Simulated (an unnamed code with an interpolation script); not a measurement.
# What G₀W₀ does to the density of states of BaTiO₃

BaTiO₃, tetragonal, space group P4mm (No. 99), a = 4.000 Å and c = 4.018 Å. LDA levels and G₀W₀ quasiparticle levels, both computed with an electronic-structure code and interpolated to a dense mesh through Wannier functions; each level is drawn as a Gaussian (σ = 0.21 eV), and only the bands next to the gap are shown, the empty ones as far up as the interpolation can be trusted.

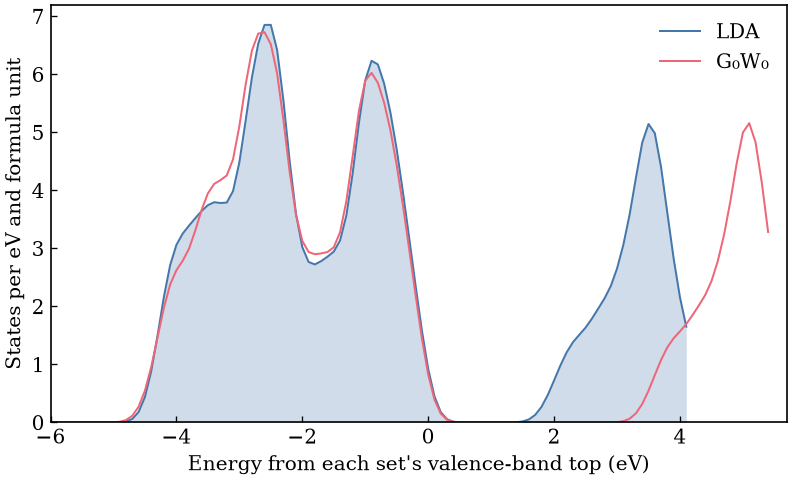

The quasiparticle correction widens the gap from 1.75 to 3.33 eV. The filled bands in the plot are 4.51 eV wide in LDA and 4.64 eV in G₀W₀. Basis and mesh are finite, so the G₀W₀ gap isn't fully converged. It also depends on the LDA levels that it starts from.

Wall times in the study that this comes from, which may hold more runs than are used here (LDA, BaTiO3, 5 atoms, k-mesh 4×4×4, cutoff 420 eV), all on 1 × NVIDIA H100 80GB HBM3 (shared by up to 6 runs) with 3 threads of AMD EPYC 7R13 (Zen 3), shared host:

| run | empty bands | screening cutoff | frequencies | wall time |
| --- | --- | --- | --- | --- |
| SCF and Wannier overlaps | – | – | – | 15 s |
| G0W0 | 268 | 150 eV | contour deformation | 48 s |
